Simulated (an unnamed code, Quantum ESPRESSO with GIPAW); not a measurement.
## Solid-state NMR of AlPO4 (Berlinite) by GIPAW

Wanted: NMR shieldings and quadrupolar couplings for each site of AlPO4 (Berlinite).

**The experiment to be reproduced.** 31P isotropic shift -24 ppm, in “Formation of Geopolymers Using Sodium Silicate Solution and Aluminum Orthophosphate” (2020; PMC7560488). Shifts are on the scales named with the reference lines below. The 27Al shift is 45 ppm against aqueous Al3+, in “On the use of atomistic simulations to aid bulk metallic glasses structural elucidation with solid-state NMR” (2017; PMC5571217), quoting earlier work.

Calculated with Quantum ESPRESSO with GIPAW 8.0dev (patched build); DFT, PBEsol, plane-wave PAW (pslibrary 1.0.0 recipes), scalar-relativistic, GIPAW; a patched development version of the program.

## 1. Starting point

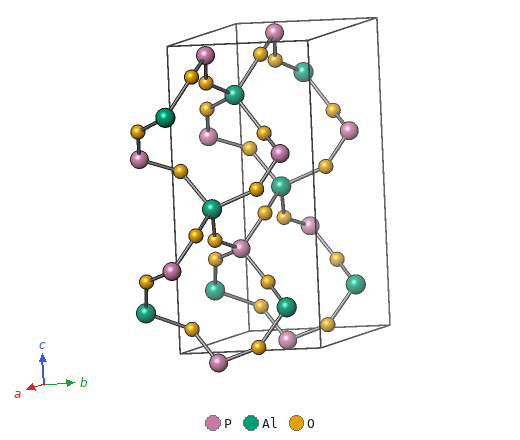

The cell as given, slightly off an axis (phosphorus pink, aluminium teal, oxygen orange). 2×1×1 cells are drawn. Some periodic images of atoms are drawn too.

The cell is an entry of the Crystallography Open Database.

This structure had its atoms relaxed beforehand (DFT, PBEsol, plane-wave PAW (pslibrary 1.0.0 recipes), Quantum ESPRESSO with GIPAW), starting from the database entry, since shieldings follow bond lengths closely.

## 2. The SCF step

First the ground state. The response equations take the occupied wavefunctions as exact, so conv_thr is set much tighter than for an energy. No empty states are asked for: the response is solved without them. The mesh has a spacing of 0.37 Å⁻¹ at most. The PAW files were made with ld1.x from the pslibrary 1.0.0 recipes, with GIPAW reconstruction switched on.

File scf.in:

```
&control
  calculation = 'scf'
  prefix = 'x'
  outdir = './tmp/'
  pseudo_dir = './'
/
&system
  ibrav = 0
  nat = 18
  ntyp = 3
  ecutwfc = 55
  ecutrho = 330
  nbnd = 48
/
&electrons
  conv_thr = 1.0d-10
  mixing_beta = 0.7
  electron_maxstep = 100
/
ATOMIC_SPECIES
  P 30.974 P.pbesol-n-kjpaw_psl.1.0.0-gipaw.UPF
  Al 26.982 Al.pbesol-n-kjpaw_psl.1.0.0-gipaw.UPF
  O 15.999 O.pbesol-n-kjpaw_psl.1.0.0-gipaw.UPF
CELL_PARAMETERS angstrom
  4.94380000 0.00000000 0.00000000
  -2.47190000 4.28145639 0.00000000
  0.00000000 0.00000000 10.94980000
ATOMIC_POSITIONS crystal
  P 0.53650108 0.53650108 -0.00000000
  P -0.00000000 0.46349892 0.33333333
  P 0.46349892 0.00000000 0.66666667
  Al 0.53705298 0.53705298 0.50000000
  Al -0.00000000 0.46294702 0.83333333
  Al 0.46294702 0.00000000 0.16666667
  O 0.14900645 0.73620593 0.71445022
  O 0.85099355 0.58719948 0.95221644
  O 0.58719948 0.85099355 0.04778356
  O 0.73620593 0.14900645 0.28554978
  O 0.26379407 0.41280052 0.38111689
  O 0.41280052 0.26379407 0.61888311
  O 0.11593533 0.70257358 0.22837102
  O 0.88406467 0.58663826 0.43829564
  O 0.58663826 0.88406467 0.56170436
  O 0.70257358 0.11593533 0.77162898
  O 0.29742642 0.41336174 0.89503769
  O 0.41336174 0.29742642 0.10496231
K_POINTS automatic
  4 4 2 0 0 0
```

The run is started by

```bash
$ mpirun -np 4 pw.x -nk 4 -in scf.in > scf.out
```

Log:

```text
using ibrav=0 with symmetry is DISCOURAGED, use correct ibrav instead

     bravais-lattice index     =            0
     lattice parameter (alat)  =       9.3424  a.u.
     unit-cell volume          =    1564.0665 (a.u.)^3
     number of atoms/cell      =           18
     number of atomic types    =            3
     number of electrons       =        96.00
     number of Kohn-Sham states=           48
     kinetic-energy cutoff     =      55.0000  Ry
     charge density cutoff     =     330.0000  Ry
     scf convergence threshold =      1.0E-10
     mixing beta               =       0.7000
     number of iterations used =            8  plain     mixing
     Exchange-correlation= SLA-PW-PSX-PSC
                           (   1   4  10   8   0   0   0)
[...]
P                 5.00    30.97400     P ( 1.00)
     Al                3.00    26.98200     Al( 1.00)
     O                 6.00    15.99900     O ( 1.00)

      6 Sym. Ops. (no inversion) found ( 4 have fractional translation)
[...]
number of k points=     8
[...]
Dense  grid:   158291 G-vectors     FFT dimensions: (  60,  60, 120)

     Smooth grid:    86005 G-vectors     FFT dimensions: (  45,  45, 108)

     Check: negative core charge=   -0.000003

     Initial potential from superposition of free atoms

     starting charge      95.9930, renormalised to      96.0000
     Starting wfcs are   72 randomized atomic wfcs

     Self-consistent Calculation

     iteration #  1     ecut=    55.00 Ry     beta= 0.70
     Davidson diagonalization with overlap
     ethr =  1.00E-02,  avg # of iterations =  2.0

     total energy              =    -770.11875324 Ry
     estimated scf accuracy    <       5.73055093 Ry

     iteration #  2     ecut=    55.00 Ry     beta= 0.70
     Davidson diagonalization with overlap
     ethr =  5.97E-03,  avg # of iterations =  7.5

     total energy              =    -773.79627788 Ry
     estimated scf accuracy    <       2.26792670 Ry

     iteration #  3     ecut=    55.00 Ry     beta= 0.70
     Davidson diagonalization with overlap
     ethr =  2.36E-03,  avg # of iterations =  2.5

     total energy              =    -773.77996930 Ry
     estimated scf accuracy    <       0.63659750 Ry

[...]
total energy              =    -774.30402300 Ry
[...]
iteration # 35     ecut=    55.00 Ry     beta= 0.70
     Davidson diagonalization with overlap
     ethr =  1.42E-13,  avg # of iterations =  1.0

     total energy              =    -774.30402300 Ry
     estimated scf accuracy    <          1.4E-10 Ry

     iteration # 36     ecut=    55.00 Ry     beta= 0.70
     Davidson diagonalization with overlap
     ethr =  1.42E-13,  avg # of iterations =  2.0

     End of self-consistent calculation
     [one-electron energies left out]

!    total energy              =    -774.30402300 Ry
     total all-electron energy =     -5305.286848 Ry
     estimated scf accuracy    <          7.9E-11 Ry

     The total energy is the sum of the following terms:
     one-electron contribution =    -217.42974901 Ry
     hartree contribution      =     161.77328657 Ry
     xc contribution           =    -111.30653469 Ry
     ewald contribution        =    -273.74861302 Ry
     one-center paw contrib.   =    -333.59241286 Ry

     convergence has been achieved in  36 iterations
[...]
JOB DONE.
```

It took 3.9 min on 4 MPI ranks of Arm Neoverse V1, shared host; peak memory 1.4 GiB.

It converged in 36 cycles to an estimated accuracy of 8e-11 Ry, on 8 irreducible k-points.

## 3. Magnetic response

A uniform field breaks periodicity, so gipaw.x applies it as a wave of small q and takes the limit. It solves for the first-order states, builds the induced current and gets the field at each nucleus by Biot–Savart; the PAW spheres add what the smooth waves miss near the nuclei. pawproj makes the reconstruction use the PAW data sets' own projectors.

File nmr.in:

```
&inputgipaw
  job = 'nmr'
  prefix = 'x'
  tmp_dir = './tmp/'
  restart_mode = 'from_scratch'
  verbosity = 'low'
  q_gipaw = 0.01
  spline_ps = .true.
  conv_threshold = 1.0d-11
  use_nmr_macroscopic_shape = .false.
  pawproj(1) = .true.
  pawproj(2) = .true.
  pawproj(3) = .true.
/
```

The run is started by

```bash
$ mpirun -np 4 gipaw.x -in nmr.in > nmr.out
```

Log:

```text
[banner, memory and clock lines left out]
[a note of our patched build left out]

     Parallelizing q-star over 1 images

     IMPORTANT: XC functional enforced from input :
     Exchange-correlation= PBESOL
                           (   1   4  10   8   0   0   0)
     Any further DFT definition will be discarded
     Please, verify this is what you really want

     Check: negative core charge=   -0.000003
[...]
WARNING: some symmetry operations do not permute x, y and z, so the susceptibility and the shape term are
     wrong: all shieldings move alike (in wurtzite BN nosym gave 13 and 6 ppm more at 3 and 6 points an axis).
     Run pw.x with nosym, and raise the mesh until the susceptibility stays

     alpha_pv=     40.4280 eV

     spline_ps is .false., expect some extrapolation errors

     q-space interpolation up to    66.00 Rydberg

     GIPAW job: nmr
     NMR macroscopic correction: no
[...]
Computing the magnetic susceptibility     isolve=0    ethr=  0.1000E-10
     Starting from scratch
     k-point #    1 of     8      pool #  1    cpu time:       2.2
[...]
End of magnetic susceptibility calculation

     f-sum rule (1st term):
           -90.8276          0.0000          0.0000
            -0.0000        -90.8276          0.0000
             0.0000          0.0000        -90.8310

     f-sum rule (2nd term):
            -2.1964         -0.0000          0.0000
            -0.0000         -2.1964          0.0000
             0.0000          0.0000         -2.1922

     f-sum rule (should be   -93.0183):
           -93.0240         -0.0000          0.0000
            -0.0000        -93.0240          0.0000
             0.0000          0.0000        -93.0233

[... susceptibilities left out ...]
     Contributions to the NMR chemical shifts: -------------------------------

     Macroscopic shape contribution in ppm:                    0.00
             0.0000          0.0000          0.0000
             0.0000          0.0000          0.0000
             0.0000          0.0000          0.0000

     Core contribution in ppm:

     Atom  1  P   pos: (  0.268251  0.464624  0.000000)  core sigma:         907.87
     Atom  2  P   pos: ( -0.231749  0.401402  0.738285)  core sigma:         907.87
     Atom  3  P   pos: (  0.463499  0.000000  1.476570)  core sigma:         907.87
     Atom  4  Al  pos: (  0.268526  0.465102  1.107427)  core sigma:         765.91
     Atom  5  Al  pos: ( -0.231474  0.400924  1.845712)  core sigma:         765.91
     Atom  6  Al  pos: (  0.462947  0.000000  0.369143)  core sigma:         765.91
     Atom  7  O   pos: ( -0.219097  0.637573  1.582404)  core sigma:         270.50
     Atom  8  O   pos: (  0.557394  0.508530  2.109021)  core sigma:         270.50
     Atom  9  O   pos: (  0.161703  0.736982  0.105834)  core sigma:         270.50
     Atom 10  O   pos: (  0.661703  0.129043  0.632451)  core sigma:         270.50
     Atom 11  O   pos: (  0.057394  0.357496  0.844119)  core sigma:         270.50
     Atom 12  O   pos: (  0.280903  0.228452  1.370736)  core sigma:         270.50
     Atom 13  O   pos: ( -0.235351  0.608447  0.505809)  core sigma:         270.50
     Atom 14  O   pos: (  0.590746  0.508044  0.970761)  core sigma:         270.50
     Atom 15  O   pos: (  0.144606  0.765622  1.244094)  core sigma:         270.50
     Atom 16  O   pos: (  0.644606  0.100403  1.709046)  core sigma:         270.50
     Atom 17  O   pos: (  0.090746  0.357982  1.982379)  core sigma:         270.50
     Atom 18  O   pos: (  0.264649  0.257579  0.232476)  core sigma:         270.50

     Bare contribution in ppm:

     Atom  1  P   pos: (  0.268251  0.464624  0.000000)  bare sigma:         -40.33
[...]
Atom  2  P   pos: ( -0.231749  0.401402  0.738285)  bare sigma:         -40.33
[...]
Atom  3  P   pos: (  0.463499  0.000000  1.476570)  bare sigma:         -40.33
[...]
Atom  4  Al  pos: (  0.268526  0.465102  1.107427)  bare sigma:         -17.77
[...]
Atom  5  Al  pos: ( -0.231474  0.400924  1.845712)  bare sigma:         -17.77
[...]
Atom  6  Al  pos: (  0.462947  0.000000  0.369143)  bare sigma:         -17.77
[...]
Atom  7  O   pos: ( -0.219097  0.637573  1.582404)  bare sigma:          50.85
[...]
Atom  8  O   pos: (  0.557394  0.508530  2.109021)  bare sigma:          50.85
[...]
Atom  9  O   pos: (  0.161703  0.736982  0.105834)  bare sigma:          50.85
[...]
Atom 10  O   pos: (  0.661703  0.129043  0.632451)  bare sigma:          50.85
[...]
Atom 11  O   pos: (  0.057394  0.357496  0.844119)  bare sigma:          50.85
[...]
Atom 12  O   pos: (  0.280903  0.228452  1.370736)  bare sigma:          50.85
[...]
Atom 13  O   pos: ( -0.235351  0.608447  0.505809)  bare sigma:          50.34
[...]
Atom 14  O   pos: (  0.590746  0.508044  0.970761)  bare sigma:          50.34
[...]
Atom 15  O   pos: (  0.144606  0.765622  1.244094)  bare sigma:          50.34
[...]
Atom  7  O   pos: ( -0.219097  0.637573  1.582404)  para_oo sigma:          -3.24
[...]
Atom  8  O   pos: (  0.557394  0.508530  2.109021)  para_oo sigma:          -3.24
[...]
Atom  9  O   pos: (  0.161703  0.736982  0.105834)  para_oo sigma:          -3.24
[...]
Atom 10  O   pos: (  0.661703  0.129043  0.632451)  para_oo sigma:          -3.24
[...]
Atom 11  O   pos: (  0.057394  0.357496  0.844119)  para_oo sigma:          -3.24
[...]
Atom 12  O   pos: (  0.280903  0.228452  1.370736)  para_oo sigma:          -3.24
[...]
Atom 13  O   pos: ( -0.235351  0.608447  0.505809)  para_oo sigma:          -3.20
[...]
Atom 14  O   pos: (  0.590746  0.508044  0.970761)  para_oo sigma:          -3.20
[...]
Atom 15  O   pos: (  0.144606  0.765622  1.244094)  para_oo sigma:          -3.20
[...]
Atom 16  O   pos: (  0.644606  0.100403  1.709046)  para_oo sigma:          -3.20
[...]
Atom 17  O   pos: (  0.090746  0.357982  1.982379)  para_oo sigma:          -3.20
[...]
Atom 18  O   pos: (  0.264649  0.257579  0.232476)  para_oo sigma:          -3.20
[...]
Paramagnetic US L_R Q_R contribution in ppm:

     Atom  1  P   pos: (  0.268251  0.464624  0.000000)  para_lq sigma:          24.04
[...]
Atom  2  P   pos: ( -0.231749  0.401402  0.738285)  para_lq sigma:          24.04
[...]
Atom  3  P   pos: (  0.463499  0.000000  1.476570)  para_lq sigma:          24.04
[...]
Atom  4  Al  pos: (  0.268526  0.465102  1.107427)  para_lq sigma:          -1.36
[...]
Atom  5  Al  pos: ( -0.231474  0.400924  1.845712)  para_lq sigma:          -1.36
[...]
Atom  6  Al  pos: (  0.462947  0.000000  0.369143)  para_lq sigma:          -1.36
[...]
Atom  7  O   pos: ( -0.219097  0.637573  1.582404)  para_lq sigma:        -203.91
[...]
Atom  8  O   pos: (  0.557394  0.508530  2.109021)  para_lq sigma:        -203.91
[...]
Atom  9  O   pos: (  0.161703  0.736982  0.105834)  para_lq sigma:        -203.91
[...]
Atom 10  O   pos: (  0.661703  0.129043  0.632451)  para_lq sigma:        -203.91
[...]
Atom 11  O   pos: (  0.057394  0.357496  0.844119)  para_lq sigma:        -203.91
[...]
Atom 12  O   pos: (  0.280903  0.228452  1.370736)  para_lq sigma:        -203.91
[...]
Atom 13  O   pos: ( -0.235351  0.608447  0.505809)  para_lq sigma:        -204.06
[...]
Atom 14  O   pos: (  0.590746  0.508044  0.970761)  para_lq sigma:        -204.06
[...]
Atom 15  O   pos: (  0.144606  0.765622  1.244094)  para_lq sigma:        -204.06
[...]
Atom 16  O   pos: (  0.644606  0.100403  1.709046)  para_lq sigma:        -204.06
[...]
Atom 17  O   pos: (  0.090746  0.357982  1.982379)  para_lq sigma:        -204.06
[...]
Atom 18  O   pos: (  0.264649  0.257579  0.232476)  para_lq sigma:        -204.06
[...]
Total NMR chemical shifts in ppm: ---------------------------------------
     (adopting the Simpson convention for anisotropy and asymmetry)-----------

     Atom  1  P   pos: (  0.268251  0.464624  0.000000)  Total sigma:         297.26
           298.4046          1.8383         13.2973
             1.8383        300.5272         -7.6772
           -14.5002          8.3717        292.8368

     P       1    anisotropy:     -6.79    eta:    0.9153
[...]
Atom  2  P   pos: ( -0.231749  0.401402  0.738285)  Total sigma:         297.26
[... its tensor is left out ...]
     Atom  3  P   pos: (  0.463499  0.000000  1.476570)  Total sigma:         297.26
[... its tensor is left out ...]
     Atom  4  Al  pos: (  0.268526  0.465102  1.107427)  Total sigma:         507.34
           509.5451         -3.4512          4.6921
            -3.4512        505.5600         -2.7090
           -10.1246          5.8454        506.9155

     Al      4    anisotropy:      8.67    eta:    0.3049
[...]
Atom  5  Al  pos: ( -0.231474  0.400924  1.845712)  Total sigma:         507.34
[... its tensor is left out ...]
     Atom  6  Al  pos: (  0.462947  0.000000  0.369143)  Total sigma:         507.34
[... its tensor is left out ...]
     Atom  7  O   pos: ( -0.219097  0.637573  1.582404)  Total sigma:         178.67
           173.2238         34.8683        -18.7402
            37.2187        196.8009        -25.2935
           -17.6084        -25.7875        165.9716

     O       7    anisotropy:     87.21    eta:    0.0866
[...]
Atom  8  O   pos: (  0.557394  0.508530  2.109021)  Total sigma:         178.67
[... its tensor is left out ...]
     Atom  9  O   pos: (  0.161703  0.736982  0.105834)  Total sigma:         178.67
[... its tensor is left out ...]
     Atom 10  O   pos: (  0.661703  0.129043  0.632451)  Total sigma:         178.67
[... its tensor is left out ...]
     Atom 11  O   pos: (  0.057394  0.357496  0.844119)  Total sigma:         178.67
[... its tensor is left out ...]
     Atom 12  O   pos: (  0.280903  0.228452  1.370736)  Total sigma:         178.67
[... its tensor is left out ...]
     Atom 13  O   pos: ( -0.235351  0.608447  0.505809)  Total sigma:         176.98
           150.6113          7.6191         -5.2988
             8.2205        187.7554        -40.8975
            -3.6758        -42.0147        192.5607

     O      13    anisotropy:     83.45    eta:    0.0977
[...]
Atom 14  O   pos: (  0.590746  0.508044  0.970761)  Total sigma:         176.98
[... its tensor is left out ...]
     Atom 15  O   pos: (  0.144606  0.765622  1.244094)  Total sigma:         176.98
[... its tensor is left out ...]
     Atom 16  O   pos: (  0.644606  0.100403  1.709046)  Total sigma:         176.98
[... its tensor is left out ...]
     Atom 17  O   pos: (  0.090746  0.357982  1.982379)  Total sigma:         176.98
[... its tensor is left out ...]
     Atom 18  O   pos: (  0.264649  0.257579  0.232476)  Total sigma:         176.98
[... its tensor is left out ...]
```

Run time: 20 min. Hardware: 4 MPI ranks; peak memory 0.86 GiB.

The f-sum rule is met to 0.0057 of 93.0 (0.006 %). Converged shieldings require that this miss be small, but a small miss does not prove them. gipaw.x warns that with these symmetry operations the susceptibility and the shape term are unreliable; the other terms are not touched.

From the symmetric part of each tensor, with principal values σ11 ≤ σ22 ≤ σ33: σ_iso is their mean, the span is σ33 − σ11 and the skew 3(σ_iso − σ22)/span. (gipaw.x prints an anisotropy in another convention.)

```tsv
site	atom no.	atoms in cell	σ_iso (ppm)	span (ppm)	skew
P	1	3	297.3	8.9	-0.06
Al	4	3	507.3	9.6	0.63
O(1)	7	6	178.7	89.7	0.89
O(2)	13	6	177.0	86.2	0.87
```

The macroscopic shape term is switched off. For a spherical sample the valence susceptibility of this run would add about 7 ppm to every site, a rough estimate, since the susceptibility converges slowly and lacks part of the PAW terms, above all in hexagonal and trigonal cells. Differences within the crystal don't depend on it, but shieldings of different compounds can't be compared to better than a few ppm without it.

In this run the largest span is that of O(1) (site symmetry 1), with principal values 147.1, 152.1 and 236.8 ppm.

How the isotropic values are made up (ppm). The core part is that of the free atom's core; bare is the current of the smooth valence states; the last two are what the PAW spheres add to the diamagnetic and the paramagnetic current:

```tsv
site	core	bare	reconstruction, dia	reconstruction, para
P	907.9	-40.3	-2.0	-568.3
Al	765.9	-17.8	2.4	-243.2
O(1)	270.5	50.8	18.3	-161.0
O(2)	270.5	50.3	18.3	-162.2
```

(Continued in part 2 of 2.)

[Banner, clock, file and message-heading lines were taken out of the pw.x and gipaw.x logs.]

[Logs are printed without paths, hosts, clocks, repeated set-up lines and the standing remarks that a program may print on its own settings, such as how far it seeks lower states.]

[Hosts, paths, dates, database ids (printed as entryN), source tags and the programs' standing remarks are cut or masked in the printed files.]

[Where no reference line passes its bar on scatter, no shift is given, so a measured shift of this compound may stand uncompared.]
